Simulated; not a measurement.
LaOF (charge +1): single-point calculation (part 1 of 2)

System: LaOF (defect cell, 24 atoms in the cell, total charge +1).
Method: DFT, PBE, plane waves, PAW, Ueff = 3.5 eV on O p, spin-polarised.

The structure derives from an entry of the Crystallography Open Database.

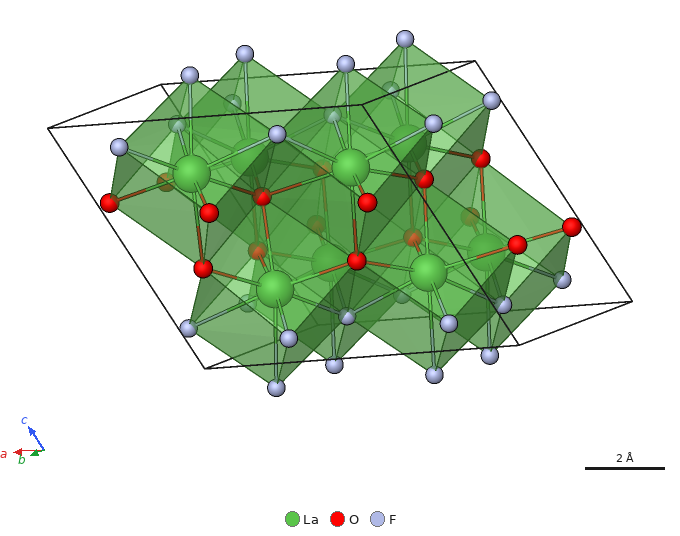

**Figure 1.** The structure as given in the input (polyhedral view of the cell of the calculation, seen at an oblique angle; polyhedra are completed across the faces of the cell).

## Input file
```yaml
crystal:
  lattice:
    - [4.0773037873, 7.0620973175, 1.7e-09]
    - [-4.0773037873, 7.0620973175, 1.7e-09]
    - [0.0, 4.7080648767, 6.7916737466]
  atoms:
    - { symbol: La, position: [0.7573265983, 0.7573798779, 0.7435736948] }
    - { symbol: La, position: [0.7633210028, 0.2598046873, 0.7215622405] }
    - { symbol: La, position: [0.2598795793, 0.763356963, 0.7215053488] }
    - { symbol: La, position: [0.2573076672, 0.2573165173, 0.728890478] }
    - { symbol: La, position: [0.2417249511, 0.2417392016, 0.2720497174] }
    - { symbol: La, position: [0.2456999842, 0.7336924031, 0.2778542501] }
    - { symbol: La, position: [0.7337259143, 0.2456864417, 0.2778344996] }
    - { symbol: La, position: [0.7404058652, 0.7403762202, 0.258962611] }
    - { symbol: O, position: [0.8643829746, 0.8643543716, 0.3793072146], spin: 1.0 }
    - { symbol: O, position: [0.8730120677, 0.379072685, 0.36559767] }
    - { symbol: O, position: [0.3791916785, 0.8730244233, 0.3654516051] }
    - { symbol: O, position: [0.3766143556, 0.3766198669, 0.3716888056] }
    - { symbol: O, position: [0.123820817, 0.1238353101, 0.627919775] }
    - { symbol: O, position: [0.1206224235, 0.6259369724, 0.6333442029] }
    - { symbol: O, position: [0.6259779321, 0.120640943, 0.6332731625] }
    - { symbol: O, position: [0.6401440701, 0.640084492, 0.6149219174] }
    - { symbol: F, position: [0.625243804, 0.6252144138, 0.1143569842] }
    - { symbol: F, position: [0.6298076783, 0.1279873919, 0.1133650467] }
    - { symbol: F, position: [0.1280448843, 0.6298219276, 0.1133105153] }
    - { symbol: F, position: [0.1188055088, 0.1187921675, 0.1233595939] }
    - { symbol: F, position: [0.3771264706, 0.3771217936, 0.8807999109] }
    - { symbol: F, position: [0.3716405974, 0.8690617475, 0.88966374] }
    - { symbol: F, position: [0.8691094251, 0.3716743626, 0.8895466832] }
    - { symbol: F, position: [0.8744464125, 0.874385181, 0.8862131904] }
  host:
    lattice:
      - [2.0386518937, 1.1770162179, 6.7916737458]
      - [-2.0386518937, 1.1770162179, 6.7916737458]
      - [0.0, -2.3540324408, 6.7916737449]
    atoms:
      - { symbol: La, position: [0.241752597, 0.241752597, 0.241752597] }
      - { symbol: La, position: [0.758247403, 0.758247403, 0.758247403] }
      - { symbol: O, position: [0.1227529529, 0.1227529529, 0.1227529529] }
      - { symbol: O, position: [0.8772470471, 0.8772470471, 0.8772470471] }
      - { symbol: F, position: [0.370851224, 0.370851224, 0.370851224] }
      - { symbol: F, position: [0.629148776, 0.629148776, 0.629148776] }
total_charge: 1
basis:
  ecutwfc: 420
  xc_grid: 2
kpoints:
  mp_grid: { grid: [2, 2, 2], shift: [0.0, 0.0, 0.0] }
hamiltonian:
  xc: pbe
  hubbard: { sites: [{ species: O, l: p, u_eff: 3.5 }] }
scf:
  occupations: { method: cold, width: 0.2 }
  lower_state_search: "off"
  initial_density: { chi_scale: 0.0 }
  algorithm: density_mixing
output:
  forces: true
  eigenvalues: true
magnetization:
  spin_polarized: true
```

Run on 8 threads of Intel Xeon (Granite Rapids), 128 GiB of memory available, shared host.

Run as:
```bash
dft run input.yaml --threads 8 --pin off --max-ram 14336MiB --backend cpu --events-out ev --progress --plain --runs-dir out
```

## What the program printed
```
La: projections on atomic orbitals take those of the free atom [Kr 4d10] 4f0 5s2 5p6 5d1 6s2, of charge +0.00 (hamiltonian.pseudopotentials.projection_atoms); the dataset's partial waves leave at most 1.9e-5 of an orbital's norm unspanned inside its sphere
O: projections on atomic orbitals take those of the free atom [He] 2s2 2p4, of charge +0.00 (hamiltonian.pseudopotentials.projection_atoms); the dataset's partial waves leave at most 1.9e-8 of an orbital's norm unspanned inside its sphere
F: projections on atomic orbitals take those of the free atom [He] 2s2 2p5, of charge +0.00 (hamiltonian.pseudopotentials.projection_atoms); the dataset's partial waves leave at most 1.6e-8 of an orbital's norm unspanned inside its sphere
Engine: dft, x86_64-unknown-linux-gnu
Pseudopotentials: kind: paw
Pseudopotential: La, paw, valence charge 11, recommended cutoff 420 eV (normal), La.paw
Pseudopotential: O, paw, valence charge 6, recommended cutoff 420 eV (normal), O.paw
Pseudopotential: F, paw, valence charge 7, recommended cutoff 420 eV (normal), F.paw
Functional definition: PBE
  parameter kappa = 0.804
  parameter beta = 0.06672455060314922
  exchange = pbe_x(kappa = kappa, mu = beta*pi^2/3)
  correlation = pbe_c(beta = beta)
Crystal: 24 atoms, lattice volume = 391.123 Å³
Basis set: ecut = 420 eV, 7691 PW (Γ), exchange–correlation on 120×120×120 points (8 copies of the dense FFT grid, shifted against one another)
Bands: 120, of which v1, the nominal top of the filled ones, is band 96 counted from 1 (95 counted from 0)
Symmetry: 1 space group operations
Space group: P1 (ITA 1), of the structure as read, at distance tolerance 7.3e-5 Å
Magnetic group: BNS 1.1 (UNI 1), of the structure as read, at distance tolerance 7.3e-5 Å
k-points: 8
Non-local potential: La, projectors of the file, l = 0: 3, l = 1: 2, l = 2: 2, l = 3: 3
Non-local potential: O, projectors of the file, l = 0: 2, l = 1: 2, l = 2: 1
Non-local potential: F, projectors of the file, l = 0: 2, l = 1: 2, l = 2: 1
PAW form: soft (Blöchl's): semilocal exchange-correlation on the pseudo side does not see the compensation charge
PAW one-centre angular grid: La, 590 points (default); XC on 64 Gauss nodes
PAW one-centre angular grid: O, 110 points (default); XC on 64 Gauss nodes
PAW one-centre angular grid: F, 110 points (default); XC on 64 Gauss nodes
Initial density: superposition of atomic densities (chi_scale 0, normalization cell)
Starting moments: Σ|m| = 1 μB on 1 of 24 sites
Initial wavefunctions: pseudopotential atomic-orbital guess
Functional: x = pbe(κ = 0.804, μ = 0.2195149727645171), c = pbe(β = 0.06672455060314922)
SCF iter   1: F=—  HF=-61077.921003 eV  |F-HF|=—  |Δ(HF+E_count)|=         —  Δρ=7.56e-2 (↑7.55e-2 ↓7.56e-2)  dr2=1.01e2  dr2_m=1.86e-1  M=1.000 μB ∫|m|=1.058 μB  β_m=0.30  ethr=3.10e-3  ⟨swp⟩=5.9  Hψ=7229  notcnv=0
preconditioner: auto → Resta (q_TF=auto, 2.421 Å⁻¹)  ε∞=3.6  [insulator: Δε(μ)=0.171 eV  Ē_g=15.429 eV  σ=0.200 eV  W_gap=0.59  n_scr=100 (ndim 8)  ℏωp=24.8 eV  f_vac=0.000  D(μ)=7.94/eV (n_scr^D=58)  ε∞_Penn≈3.6]
spin=Collinear: Resta preconditioning applied to the charge; magnetization (m = ρ↑ − ρ↓) channel mixes plain (no charge-response kernel on spin).
SCF iter   2: F=—  HF=-61055.315709 eV  |F-HF|=—  |Δ(HF+E_count)|=    2.17e1  S|Δr|=    1.30e0  Δρ=3.17e-2 (↑2.82e-2 ↓3.17e-2)  dr2=2.04e1  dr2_m=2.67e-1  M=0.902 μB ∫|m|=1.049 μB  β_m=0.30  ethr=3.10e-3  ⟨swp⟩=4.0  Hψ=4066  notcnv=0  defer=320
SCF iter   3: F=—  HF=-61051.910095 eV  |F-HF|=—  |Δ(HF+E_count)|=    3.62e0  S|Δr|=   5.14e-1  Δρ=1.94e-2 (↑1.83e-2 ↓1.94e-2)  dr2=3.17e0  dr2_m=1.10e-1  M=0.938 μB ∫|m|=1.090 μB  β_m=0.30  ethr=3.10e-3  ⟨swp⟩=5.0  Hψ=3802  notcnv=0  defer=320
SCF iter   4: F=—  HF=-61052.286490 eV  |F-HF|=—  |Δ(HF+E_count)|=   1.06e-1  S|Δr|=   6.48e-1  Δρ=1.18e-2 (↑9.78e-3 ↓1.18e-2)  dr2=1.45e0  dr2_m=8.66e-2  M=0.983 μB ∫|m|=1.127 μB  β_m=0.30  ethr=1.66e-3  ⟨swp⟩=2.0  Hψ=1851  notcnv=0  defer=320
SCF iter   5: F=—  HF=-61052.286655 eV  |F-HF|=—  |Δ(HF+E_count)|=   1.05e-1  S|Δr|=   1.28e-1  Δρ=4.92e-3 (↑4.92e-3 ↓4.39e-3)  dr2=1.06e-1  dr2_m=5.40e-2  M=0.976 μB ∫|m|=1.119 μB  β_m=0.30  ethr=7.59e-4  ⟨swp⟩=3.6  Hψ=2481  notcnv=0  defer=320
SCF iter   6: F=—  HF=-61052.549326 eV  |F-HF|=—  |Δ(HF+E_count)|=   1.05e-1  S|Δr|=   2.09e-1  Δρ=3.84e-3 (↑3.84e-3 ↓3.26e-3)  dr2=4.62e-2  dr2_m=3.34e-2  M=0.989 μB ∫|m|=1.132 μB  β_m=1.00  ethr=5.57e-5  ⟨swp⟩=2.0  Hψ=2938  notcnv=0  defer=320
SCF iter   7: F=—  HF=-61052.734151 eV  |F-HF|=—  |Δ(HF+E_count)|=   9.00e-2  S|Δr|=   1.24e-1  Δρ=8.54e-4 (↑7.54e-4 ↓8.54e-4)  dr2=4.42e-3  dr2_m=1.22e-3  M=0.997 μB ∫|m|=1.151 μB  β_m=0.30  ethr=2.42e-5  ⟨swp⟩=2.0  Hψ=2915  notcnv=0  defer=320
SCF iter   8: F=—  HF=-61052.772498 eV  |F-HF|=—  |Δ(HF+E_count)|=   2.16e-2  S|Δr|=   2.17e-2  Δρ=8.24e-4 (↑5.80e-4 ↓8.24e-4)  dr2=1.98e-3  dr2_m=1.26e-3  M=0.998 μB ∫|m|=1.152 μB  β_m=0.30  ethr=2.32e-6  ⟨swp⟩=2.0  Hψ=2934  notcnv=0  defer=320
Mixer restart at iter 8: flushing history
spin-set hold released at iteration 8 (site moments contracting): the magnetisation degrees of freedom join the quasi-Newton model from the next iteration; the mixer history was flushed
SCF iter   9: F=—  HF=-61052.790510 eV  |F-HF|=—  |Δ(HF+E_count)|=   1.02e-2  S|Δr|=   1.01e-2  Δρ=6.96e-4 (↑5.00e-4 ↓6.96e-4)  dr2=1.09e-3  dr2_m=9.99e-4  M=0.999 μB ∫|m|=1.154 μB  β_m=0.65  ethr=1.04e-6  ⟨swp⟩=2.0  Hψ=2299  notcnv=0  defer=320
SCF iter  10: F=—  HF=-61052.813821 eV  |F-HF|=—  |Δ(HF+E_count)|=   1.34e-2  S|Δr|=   1.28e-2  Δρ=6.51e-4 (↑9.40e-5 ↓6.51e-4)  dr2=1.63e-3  dr2_m=4.32e-4  M=1.000 μB ∫|m|=1.159 μB  β_m=0.69  ethr=5.70e-7  ⟨swp⟩=3.0  Hψ=3725  notcnv=0  defer=320
SCF iter  11: F=—  HF=-61052.814213 eV  |F-HF|=—  |Δ(HF+E_count)|=   1.43e-4  S|Δr|=   3.22e-4  Δρ=2.68e-4 (↑1.93e-4 ↓2.68e-4)  dr2=1.33e-4  dr2_m=1.30e-4  M=1.000 μB ∫|m|=1.159 μB  β_m=0.85  ethr=5.70e-7  ⟨swp⟩=2.0  Hψ=2954  notcnv=0  defer=320
SCF iter  12: F=—  HF=-61052.814585 eV  |F-HF|=—  |Δ(HF+E_count)|=   4.87e-4  S|Δr|=   1.47e-4  Δρ=3.09e-4 (↑7.37e-5 ↓3.09e-4)  dr2=4.66e-4  dr2_m=7.90e-5  M=1.000 μB ∫|m|=1.160 μB  β_m=0.92  ethr=6.97e-8  ⟨swp⟩=2.9  Hψ=3091  notcnv=0  defer=320
SCF iter  13: F=—  HF=-61052.814824 eV  |F-HF|=—  |Δ(HF+E_count)|=   2.12e-4  S|Δr|=   3.10e-5  Δρ=1.84e-4 (↑1.36e-4 ↓1.84e-4)  dr2=2.68e-4  dr2_m=1.75e-5  M=1.000 μB ∫|m|=1.161 μB  β_m=0.85  ethr=6.97e-8  ⟨swp⟩=3.2  Hψ=3036  notcnv=0  defer=320
SCF iter  14: F=—  HF=-61052.814792 eV  |F-HF|=—  |Δ(HF+E_count)|=   5.75e-5  S|Δr|=   1.13e-4  Δρ=1.05e-4 (↑3.25e-5 ↓1.05e-4)  dr2=4.21e-5  dr2_m=1.20e-5  M=1.000 μB ∫|m|=1.161 μB  β_m=0.93  ethr=6.97e-8  ⟨swp⟩=3.0  Hψ=2934  notcnv=0  defer=320
SCF iter  15: F=—  HF=-61052.815078 eV  |F-HF|=—  |Δ(HF+E_count)|=   1.08e-4  S|Δr|=   2.29e-4  Δρ=1.15e-4 (↑3.89e-5 ↓1.15e-4)  dr2=8.45e-5  dr2_m=9.62e-6  M=1.000 μB ∫|m|=1.161 μB  β_m=0.94  ethr=2.21e-8  ⟨swp⟩=2.5  Hψ=3027  notcnv=0  defer=320
SCF iter  16: F=—  HF=-61052.814925 eV  |F-HF|=—  |Δ(HF+E_count)|=   2.47e-6  S|Δr|=   2.01e-4  Δρ=8.60e-5 (↑2.14e-5 ↓8.60e-5)  dr2=4.71e-5  dr2_m=5.40e-6  M=1.000 μB ∫|m|=1.161 μB  β_m=0.97  ethr=2.21e-8  ⟨swp⟩=2.0  Hψ=2899  notcnv=0  defer=320
SCF iter  17: F=—  HF=-61052.814987 eV  |F-HF|=—  |Δ(HF+E_count)|=   1.56e-6  S|Δr|=   7.84e-5  Δρ=1.36e-5 (↑5.08e-6 ↓1.36e-5)  dr2=1.50e-6  dr2_m=1.30e-7  M=1.000 μB ∫|m|=1.161 μB  β_m=0.99  ethr=2.21e-8  ⟨swp⟩=2.1  Hψ=2880  notcnv=0  defer=320
SCF iter  18: F=—  HF=-61052.814978 eV  |F-HF|=—  |Δ(HF+E_count)|=   1.03e-7  S|Δr|=   1.19e-5  Δρ=5.39e-6 (↑5.31e-6 ↓5.39e-6)  dr2=3.36e-7  dr2_m=2.28e-9  M=1.000 μB ∫|m|=1.161 μB  β_m=0.84  ethr=7.84e-10  ⟨swp⟩=2.0  Hψ=3052  notcnv=0  defer=320
SCF iter  19: F=-61052.814976 eV  HF=-61052.814976 eV  |F-HF|=9.08e-9  |Δ(HF+E_count)|=   5.26e-8  S|Δr|=   2.72e-6  Δρ=2.50e-6 (↑1.77e-6 ↓2.50e-6)  dr2=5.29e-8  dr2_m=2.94e-9  M=1.000 μB ∫|m|=1.161 μB  β_m=0.84  ethr=5.24e-11  ⟨swp⟩=25.8  Hψ=16077  notcnv=0
Mixer restart at iter 19: flushing history
SCF iter  20: F=—  HF=-61052.818455 eV  |F-HF|=—  |Δ(HF+E_count)|=         —  Δρ=5.18e-6 (↑9.55e-7 ↓5.18e-6)  dr2=1.61e-7  dr2_m=2.14e-8  M=1.000 μB ∫|m|=1.161 μB  β_m=0.84  ethr=2.77e-11  ⟨swp⟩=2.0  Hψ=2879  notcnv=0
SCF iter  21: F=—  HF=-61052.818455 eV  |F-HF|=—  |Δ(HF+E_count)|=   2.47e-8  S|Δr|=  6.83e-10  Δρ=3.76e-6 (↑3.76e-6 ↓2.71e-6)  dr2=1.04e-7  dr2_m=3.98e-9  M=1.000 μB ∫|m|=1.161 μB  β_m=0.74  ethr=2.77e-11  ⟨swp⟩=3.0  Hψ=3110  notcnv=0
SCF iter  22: F=-61052.818455 eV  HF=-61052.818455 eV  |F-HF|=5.24e-9  |Δ(HF+E_count)|=   2.10e-8  S|Δr|=   1.52e-9  Δρ=1.05e-6 (↑6.10e-7 ↓1.05e-6)  dr2=8.18e-9  dr2_m=9.66e-10  M=1.000 μB ∫|m|=1.161 μB  ethr=2.77e-11  ⟨swp⟩=4.0  Hψ=4981  notcnv=0
SCF 1 converged in 22 iterations: F = -61052.818455 eV  dr2 = 8.18e-9
  greatest PAW one-centre occupation: 0.973 electrons in one spin orbital (limit 2), on the La atom at site 7 (counted from 0), in its partial waves of l = 0
```

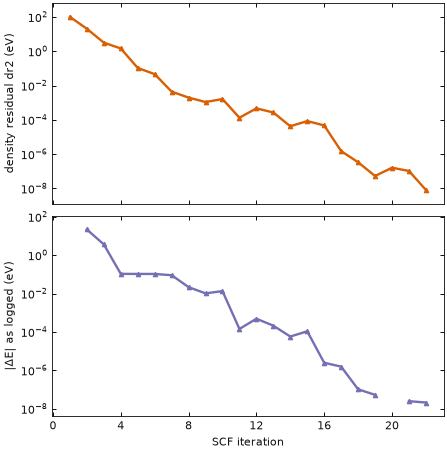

**Figure 2.** Convergence of the self-consistent field: density residual dr2 and size of the energy change against the SCF iteration. The residual falls unevenly and jumps up by a factor of two or more 3 times on the way down.

```
this state was not tested for a lower state beside it, because cold or Methfessel-Paxton smearing, or corrected tetrahedra, fill the levels in a way that the test cannot read (fill_not_monotonic; see scf.lower_state_search)
SCF converged after 22 iterations
Magnetization: 1.0000 μB (96.0000 up, 95.0000 down)
Absolute magnetization: 1.1647 μB (∫|ρ↑−ρ↓|, with the PAW one-centre terms)
Spin contamination: 0.0153 ħ² per cell (⟨S²⟩ above its minimum at these occupations)
```

Timing: the run behind this (24 atoms in its input) took 9.2 s of wall time on 8 threads of Intel Xeon 6975P-C (Granite Rapids). The machine was shared with other jobs. The program was a development build.
